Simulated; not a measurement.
**How C (Diamond, Fd-3m) expands on warming**

How much does C (Diamond) expand with temperature?

Experimental results on record:
- volume expansion coefficient 3.5 1e-6/K and bulk modulus 442 GPa near room temperature (given in “High-Throughput Prediction of Finite-Temperature Properties using the Quasi-Harmonic Approximation”, 2016, arXiv:1603.06924)

Calculated with an electronic-structure code; DFT r2SCAN, scalar-relativistic, plane waves, PAW.

**1. Starting point**

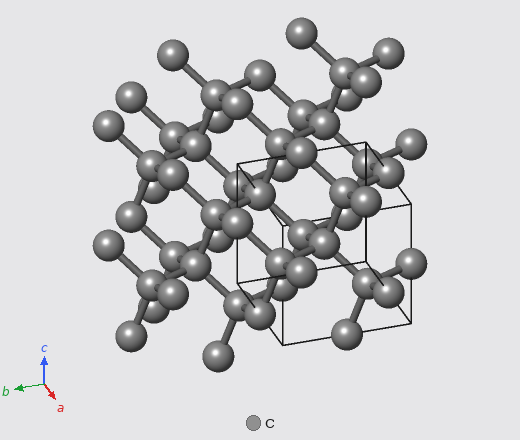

The cell as given, from a free direction (carbon grey). 1×2×2 cells are drawn. This picture shows the conventional cell, with its axes. Some periodic images of atoms are drawn too.

**2. A first coarse run**

A cheap single point shows whether the cell is a metal or an insulator and how far it is from rest; that sets the k-mesh and the occupations of what follows.

input.yaml reads:

```yaml
crystal:
  lattice:
    - [0.0, 1.78337, 1.78337]
    - [1.78337, 0.0, 1.78337]
    - [1.78337, 1.78337, 0.0]
  atoms:
    - { symbol: C, position: [0.0, 0.0, 0.0] }
    - { symbol: C, position: [0.25, 0.25, 0.25] }
kpoints:
  mp_grid: { grid: [8, 8, 8] }
hamiltonian:
  xc: r2scan
scf:
  occupations: { method: gaussian, width: 0.1 }
output:
  forces: true
  stress: true
  eigenvalues: true
```

On the command line:

```bash
$ dft run input.yaml --threads 4 --pin off --max-ram 16384MiB --backend cpu --events-out ev --progress --plain --runs-dir out
```

Numbers of over 12 decimals in the logs are rounded to 6 here.

The log of the run:

```text
Engine: dft, aarch64-unknown-linux-gnu
Pseudopotentials: kind: paw
Pseudopotential: C, paw, valence charge 4, recommended cutoff 500 eV (meta_gga), C.paw
Functional definition: r2SCAN
  parameter k0 = 0.174
  parameter k1 = 0.065
  parameter a1 = 4.9479
  exchange = r2scan_x(k0 = k0, k1 = k1, a1 = a1)
  correlation = r2scan_c
Crystal: 2 atoms, lattice volume = 11.344 Å³
Basis set: ecut = 500 eV, 283 PW (Γ), exchange–correlation on 80×80×80 points (64 copies of the dense FFT grid, shifted against one another)
Bands: 8, of which v1, the nominal top of the filled ones, is band 4 counted from 1 (3 counted from 0)
Symmetry: 48 space group operations
Space group: Fd-3m (ITA 227), of the structure as read, at distance tolerance 2.2e-5 Å
k-points: 29 of 512
Non-local potential: C, projectors of the file, l = 0: 2, l = 1: 2, l = 2: 1
PAW form: soft (Blöchl's): semilocal exchange-correlation on the pseudo side does not see the compensation charge
PAW frozen core: C, regenerated for the run's functional (the file was generated under x = pbe(κ = 0.804, μ = 0.219515), c = pbe(β = 0.066725))
PAW one-centre angular grid: C, 302 points (default); XC on 239 of its mesh's 2573 points in the sphere
Initial density: superposition of atomic densities (neutral atoms: chi_scale 0, normalization atom), corrected by the library's trained network
Initial wavefunctions: pseudopotential atomic-orbital guess
Functional: x = r2scan, c = r2scan; τ floored in thin density (d = 2e-4 eV/Å³)
SCF iter   1: F=—  HF=-503.054352 eV  |F-HF|=—  |Δ(HF+E_count)|=         —  Δρ=8.84e-3  dr2=2.38e-3  dr2_τ=3.81e-1  ethr=1.77e-3  ⟨swp⟩=4.8  Hψ=1541  notcnv=0
preconditioner: auto → none  [insulator: Δε(μ)=4.294 eV  Ē_g=20.786 eV  σ=0.100 eV  W_gap=1.00  n_scr=0 (ndim 8)  ℏωp=31.2 eV  f_vac=0.000  D(μ)=0.00/eV (n_scr^D=0)  ε∞_Penn≈3.3]
SCF iter   2: F=—  HF=-503.110128 eV  |F-HF|=—  |Δ(HF+E_count)|=   5.58e-2  Δρ=5.57e-3  dr2=9.74e-4  dr2_τ=5.75e-5  ethr=2.98e-5  ⟨swp⟩=2.0  Hψ=696  notcnv=0
SCF iter   3: F=—  HF=-503.110154 eV  |F-HF|=—  |Δ(HF+E_count)|=   2.65e-5  Δρ=1.89e-3  dr2=1.21e-4  dr2_τ=1.64e-5  ethr=1.22e-5  ⟨swp⟩=2.0  Hψ=330  notcnv=0
SCF iter   4: F=—  HF=-503.110188 eV  |F-HF|=—  |Δ(HF+E_count)|=   3.43e-5  Δρ=3.97e-4  dr2=5.32e-6  dr2_τ=3.37e-7  ethr=1.51e-6  ⟨swp⟩=1.3  Hψ=253  notcnv=0
SCF iter   5: F=—  HF=-503.110189 eV  |F-HF|=—  |Δ(HF+E_count)|=   9.23e-7  Δρ=9.61e-5  dr2=3.15e-7  dr2_τ=3.44e-8  ethr=6.65e-8  ⟨swp⟩=1.6  Hψ=278  notcnv=0
SCF iter   6: F=-503.110190 eV  HF=-503.110190 eV  |F-HF|=9.20e-10  |Δ(HF+E_count)|=   1.83e-7  Δρ=5.90e-6  dr2=1.13e-9  dr2_τ=1.57e-10  ethr=1.25e-9  ⟨swp⟩=5.2  Hψ=1173  notcnv=0
SCF 1 converged in 6 iterations: F = -503.110190 eV  dr2 = 1.13e-9
  greatest PAW one-centre occupation: 0.658 electrons in one spin orbital (limit 2), on the C atom at site 1 (counted from 0), in its partial waves of l = 0
SCF converged after 6 iterations
Free energy (F): -503.110190 eV
Harris-Foulkes:  -503.110190 eV  (|F-HF|=9.20e-10)
Internal energy: -503.110190 eV  (E = F + TS)
E sigma→0 (E₀):  -503.110190 eV
Fermi energy:    15.464886 eV
--- Per-component energies (eV) ---
  E_band       = 30.269784
  E_kinetic    = 184.142231
  E_local      = -121.143844  (includes V_loc(G=0)·N_el)
  E_nonlocal   = 52.517783
  E_hartree    = 26.680738
  E_xc         = -95.860307
  E_vxc        = -132.462938  (∫ρ·V_xc dr)
  E_paw        = -201.435887  (= ΣΔE_a)
  E_vpaw       = -13.135161  (= ΣTr[D̂ρ^β])
  E_aug_tail   = 0.000008  (compensation charges beyond the density's cutoff)
  E_vtau       = 6.990285  (kinetic-family band-sum trace: ∫τ·v_τ [+ j·A + Jᵃ·Aᵃ] dr)
  E_ewald      = -347.961363
  E_core_change = -0.049547  (= ΣΔE_core)
  E_smearing   = -0.000000  (= −TS)
  E_closure    = -0.000000  (closes the sum)
  Σ components = -503.110190   (vs F -503.110190, Δ=0.00e0)
--- Forces (eV/Å), atoms counted from 1 ---
  atom   1  C      0.00000000    -0.00000000     0.00000000
  atom   2  C     -0.00000000    -0.00000000     0.00000000
  max |Σ_I F_I| component: 1.48e-16 eV/Å
--- Stress (GPa, compression-positive) ---
       -2.416768       0.000000      -0.000000
       -0.000000      -2.416768      -0.000000
        0.000000       0.000000      -2.416768
  P = ⅓ Tr σ = -2.4168 GPa (-24.168 kbar)
--- Band table (eV; the first three rows and the last of 29) ---
  k-point 0: bands = ["-9.3841", "13.2888", "13.2888", "13.2888", "19.1688", "19.1688", "19.1688", "27.0622"]
  k-point 1: bands = ["-8.9331", "10.7139", "12.5960", "12.5960", "20.0819", "20.0819", "20.5218", "27.5249"]
  k-point 2: bands = ["-7.5950", "6.2985", "11.4366", "11.4366", "21.5049", "21.5049", "21.7810", "28.7009"]
  k-point 28: bands = ["0.4926", "0.4926", "4.5915", "4.5915", "24.5587", "24.5587", "26.2074", "26.2074"]
```

It took 0.3 s on 4 threads of Arm Neoverse V2, shared host; peak memory 0.27 GiB.

A gap read on the k-mesh alone can miss the band edges.

Numbers from this step:

```
pressure          : -2.417 GPa
gap on the k-mesh : 4.354 eV
volume per atom   : 5.672 Å³
```

The start is under -2.4 GPa at this level and looks like an insulator or semiconductor on this mesh.

**3. Finding the static equilibrium**

The vibrations must be taken about the equilibrium of this functional, not about the starting cell, so the structure is relaxed.

input.yaml, the sections that differ from step 2:

```yaml
kpoints:
  mp_grid: { grid: [12, 12, 12] }
scf:
  occupations: { method: gaussian, width: 0.02 }
output:
  forces: true
  stress: true
  eigenvalues: true
  write_density: true
  write_potential: true
  elf: true
  volumetric_format: npy
relax:
  adjacent_minimum: "off"
  f_tol: 0.005
  max_steps: 80
  cell: { stress_tol: 0.05 }
# crystal, hamiltonian: as in step 2
```

The log of the run:

```text
[...]
Crystal: 2 atoms, lattice volume = 11.344 Å³
Basis set: ecut = 500 eV, 283 PW (Γ), exchange–correlation on 80×80×80 points (64 copies of the dense FFT grid, shifted against one another)
Bands: 8, of which v1, the nominal top of the filled ones, is band 4 counted from 1 (3 counted from 0)
Symmetry: 48 space group operations
[...]
k-points: 72 of 1728
[...]
SCF iter   1: F=—  HF=-503.055285 eV  |F-HF|=—  |Δ(HF+E_count)|=         —  Δρ=8.85e-3  dr2=2.39e-3  dr2_τ=3.81e-1  ethr=1.77e-3  ⟨swp⟩=5.5  Hψ=4039  notcnv=0
[...]
SCF iter   6: F=-503.111061 eV  HF=-503.111061 eV  |F-HF|=7.95e-10  |Δ(HF+E_count)|=   1.71e-7  Δρ=5.37e-6  dr2=9.32e-10  dr2_τ=1.36e-10  ethr=1.25e-9  ⟨swp⟩=8.5  Hψ=3769  notcnv=0
SCF 1 converged in 6 iterations: F = -503.111061 eV  dr2 = 9.32e-10
[...]
relax step   1: F+E_penalty+E_count = -503.11106085 eV  Δ(F+E_penalty+E_count) = +0.000e0 eV  max|allowed force component| = 3.701e-17 eV/Å  Δτ_max = 0.0000 Å  P = -2.421 GPa  Ω = 11.344 Å³  (6 SCF iters, dr2 threshold 1.00e-7 eV, accepted)
Crystal: 2 atoms, lattice volume = 11.306 Å³
[...]
iter 1 solved again at ethr=8.22e-7 eV; its pass at ethr=3.10e-3 eV (dr2=6.58e-5 eV) is discarded
[...]
SCF iter   3: F=-503.111474 eV  HF=-503.111474 eV  |F-HF|=4.97e-9  |Δ(HF+E_count)|=   1.57e-6  Δρ=2.49e-5  dr2=3.48e-8  dr2_τ=4.44e-9  ethr=2.50e-9  ⟨swp⟩=6.9  Hψ=4080  notcnv=0
SCF 2 converged in 3 iterations: F = -503.111474 eV  dr2 = 3.48e-8
[...]
relax step   2: F+E_penalty+E_count = -503.11147449 eV  Δ(F+E_penalty+E_count) = -4.136e-4 eV  max|allowed force component| = 2.082e-16 eV/Å  Δτ_max = 0.0000 Å  P = -0.942 GPa  Ω = 11.306 Å³  energy of the carried Pulay correction = +1.779e-5 eV  (3 SCF iters, dr2 threshold 2.00e-7 eV, accepted)
Crystal: 2 atoms, lattice volume = 11.282 Å³
[...]
SCF iter   3: F=-503.111556 eV  HF=-503.111556 eV  |F-HF|=2.11e-9  |Δ(HF+E_count)|=   4.87e-7  Δρ=1.66e-5  dr2=1.53e-8  dr2_τ=1.88e-9  ethr=2.50e-9  ⟨swp⟩=6.5  Hψ=3538  notcnv=0
SCF 3 converged in 3 iterations: F = -503.111556 eV  dr2 = 1.53e-8
relax step   3: F+E_penalty+E_count = -503.11155619 eV  Δ(F+E_penalty+E_count) = -8.169e-5 eV  max|allowed force component| = 2.220e-16 eV/Å  Δτ_max = 0.0000 Å  P = +0.003 GPa  Ω = 11.282 Å³  energy of the carried Pulay correction = +2.909e-5 eV  (3 SCF iters, dr2 threshold 2.00e-7 eV, accepted)
[...]
SCF iter   3: F=-503.111524 eV  HF=-503.111524 eV  |F-HF|=4.09e-11  |Δ(HF+E_count)|=   3.17e-9  Δρ=8.17e-7  dr2=1.16e-11  dr2_τ=5.60e-12  ethr=1.00e-12  ⟨swp⟩=4.5  Hψ=2689  notcnv=0
SCF 4 converged in 3 iterations: F = -503.111524 eV  dr2 = 1.16e-11
relax step   4: F+E_penalty+E_count = -503.11152400 eV  Δ(F+E_penalty+E_count) = +3.218e-5 eV  max|allowed force component| = 1.665e-16 eV/Å  Δτ_max = 0.0000 Å  P = +0.005 GPa  Ω = 11.282 Å³  stress off target by 5.36e-3 GPa  SCF on the basis re-selected at this cell (its energy is not comparable with the rows above)  (3 SCF iters)
basis re-selected at this cell: Δ(F+E_penalty+E_count) = +3.218e-5 eV, ΔP = +0.002 GPa vs the last step (what re-selecting the basis moved, of the pressure what is left beyond the Pulay correction that the steps carried, after the strain that the cell walked since its last selection, with what the two solves' SCF thresholds leave and, on support functions, any second-order correction that the steps lacked; it is no m [...]
SCF converged after 3 iterations
Free energy (F): -503.111524 eV
[...]
Internal energy: -503.111524 eV  (E = F + TS)
E sigma→0 (E₀):  -503.111524 eV
Fermi energy:    15.579531 eV
[...]
--- Stress (GPa, compression-positive) ---
        0.005360       0.000000      -0.000000
       -0.000000       0.005360      -0.000000
        0.000000      -0.000000       0.005360
  P = ⅓ Tr σ = 0.0054 GPa (0.054 kbar)
--- Band table (eV; the first three rows and the last of 72) ---
[...]
--- Relaxed structure (3 steps of the walk, 3 accepted, 1 SCFs on fresh bases) ---
  F+E_penalty+E_count = -503.11152400 eV   max|allowed force component| = 1.665e-16 eV/Å   (the final SCF, on the basis selected at the relaxed cell)
  cell:  # Å, volume = 11.2822 Å³
    - [0, 1.780142, 1.780142]
    - [1.780142, 0, 1.780142]
    - [1.780142, 1.780142, 0]
  atoms:
    - { symbol: C, position: [0, 0, 0] }
    - { symbol: C, position: [0.250000, 0.250000, 0.250000] }
```

It took 1.3 s on 4 threads; peak memory 0.29 GiB.

Step by step:

```
step  energy less that of the first step (eV)  largest force component (eV/Å)  pressure (GPa)  volume (Å³)
   1                                   0.0000                          0.0000           -2.42        11.34
   2                                  -0.0004                          0.0000           -0.94        11.31
   3                                  -0.0005                          0.0000            0.00        11.28
  4*                                  -0.0005                          0.0000            0.01        11.28
```

Relaxation steps marked * repeat the geometry before them on a plane-wave basis chosen anew for their cell, so energy and pressure can jump there.

Forces are held to the 48 operations that the run works with; a distortion that breaks them can't arise in this run.

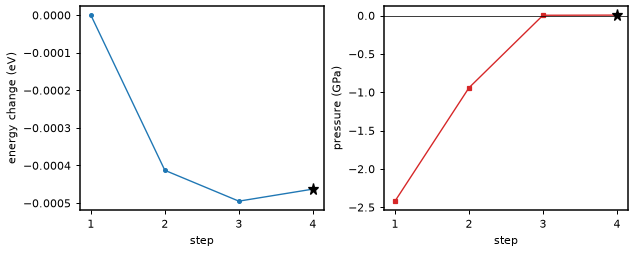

Energy and pressure along the relaxation. Stars mark steps on a basis chosen anew.

| conventional cell, symmetrised | before | after | change |
| --- | --- | --- | --- |
| a (Å) | 3.567 | 3.560 | -0.2 % |
| b (Å) | 3.567 | 3.560 | -0.2 % |
| c (Å) | 3.567 | 3.560 | -0.2 % |
| volume (Å³/atom) | 5.67 | 5.64 | -0.5 % |

The relaxed structure:

```xyz
2
Lattice="0.0000 1.7801 1.7801 1.7801 0.0000 1.7801 1.7801 1.7801 0.0000" Properties=species:S:1:pos:R:3 pbc="T T T"
C     0.0000    0.0000    0.0000
C     0.8901    0.8901    0.8901
```

This step gave:

```
pressure          : 0.005360 GPa
gap on the k-mesh : 4.385 eV
volume per atom   : 5.641 Å³
```

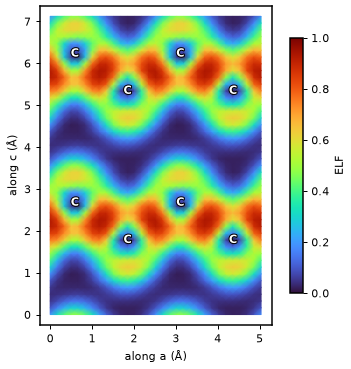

ELF in the ac plane of a cell with a along [110], b along [-110] and c along [001] of the cube at fractional y = 0.000, with atoms of C within 0.2 Å of it. It is the smooth field of the valence electrons, not physical close to the nuclei. The map starts off the cell's origin, so that atoms lie inside it.

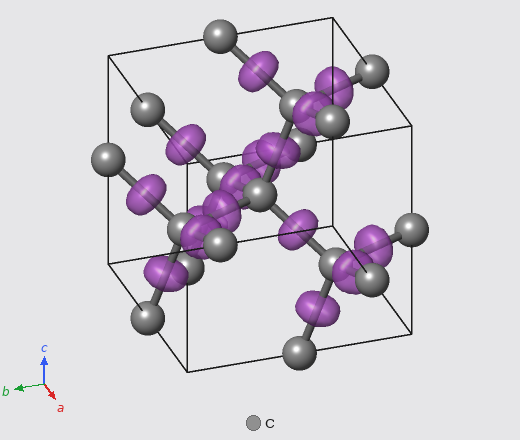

Surface of ELF = 0.85.

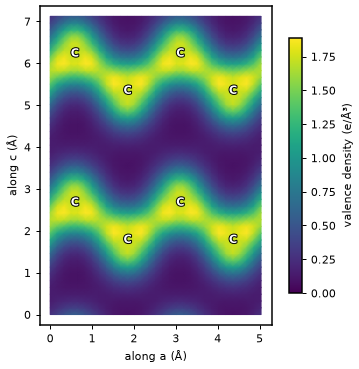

Valence density in the ac plane of a cell with a along [110], b along [-110] and c along [001] of the cube at fractional y = 0.000, with atoms of C within 0.2 Å of it. It is the smooth field of the valence electrons, not physical close to the nuclei. The map starts off the cell's origin, so that atoms lie inside it.

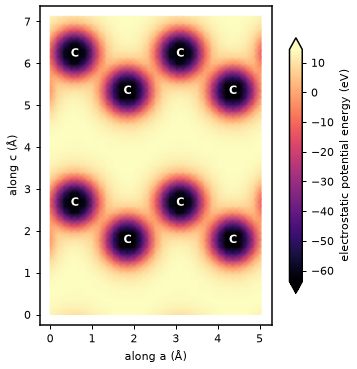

Electrostatic potential energy in the ac plane of a cell with a along [110], b along [-110] and c along [001] of the cube at fractional y = 0.000, with atoms of C within 0.2 Å of it. With pseudopotentials it is smooth inside the atoms' cores, unlike the true potential. The map starts off the cell's origin, so that atoms lie inside it.

The relaxation ends with a pressure of 0.01 GPa.

**4. Relaxing to small residual forces and stress**

The relaxation is repeated with tighter thresholds on force and stress, since phonons are sensitive to what is left; a change of mesh or smearing in the input moves the cell too.

input.yaml reads:

```yaml
crystal:
  lattice:
    - [0.0, 1.7801417786, 1.7801417786]
    - [1.7801417786, 0.0, 1.7801417786]
    - [1.7801417786, 1.7801417786, 0.0]
  atoms:
    - { symbol: C, position: [0.0, 0.0, 0.0] }
    - { symbol: C, position: [0.25, 0.25, 0.25] }
kpoints:
  mp_grid: { grid: [12, 12, 12] }
hamiltonian:
  xc: r2scan
scf:
  occupations: { method: fixed }
output:
  forces: true
  stress: true
  eigenvalues: true
relax:
  adjacent_minimum: "off"
  f_tol: 0.001
  max_steps: 60
  cell: { stress_tol: 0.01 }
```

The log of the run:

```text
[...]
Crystal: 2 atoms, lattice volume = 11.282 Å³
Basis set: ecut = 500 eV, 283 PW (Γ), exchange–correlation on 80×80×80 points (64 copies of the dense FFT grid, shifted against one another)
Bands: 8, of which v1, the nominal top of the filled ones, is band 4 counted from 1 (3 counted from 0)
Symmetry: 48 space group operations
[...]
k-points: 72 of 1728
[...]
P = ⅓ Tr σ = 0.0053 GPa (0.053 kbar)
--- Band table (eV; the first three rows and the last of 72) ---
[...]
--- Relaxed structure (1 steps of the walk, 1 accepted, 1 SCFs on fresh bases) ---
[...]
cell:  # Å, volume = 11.2822 Å³
    - [0.0, 1.7801417786, 1.7801417786]
    - [1.7801417786, 0.0, 1.7801417786]
    - [1.7801417786, 1.7801417786, 0.0]
  atoms:
    - { symbol: C, position: [0.0, 0.0, 0.0] }
    - { symbol: C, position: [0.25, 0.25, 0.25] }
[key lines of the parts left out:]
SCF converged after 4 iterations
Free energy (F): -503.111524 eV
Fermi energy:    13.386886 eV
```

The job ended after 0.74 s (4 threads; peak memory 0.29 GiB).

Little changed from the start: no atom moved by 0.005 Å and no cell edge by 0.1 %.

This step gave:

```
pressure : 0.005301 GPa
```

The residual pressure is 0.0053 GPa, small enough for phonons.

[end of part 1 of 2]

[Logs are printed without paths, hosts, clocks, repeated set-up lines and the standing remarks that a program may print on its own settings, such as how far it seeks lower states.]

[Hosts, paths, dates, database ids (printed as entryN), source tags and the programs' standing remarks are cut or masked in the printed files.]

[A step with changed settings may run another functional than the one named; its input shows which.]
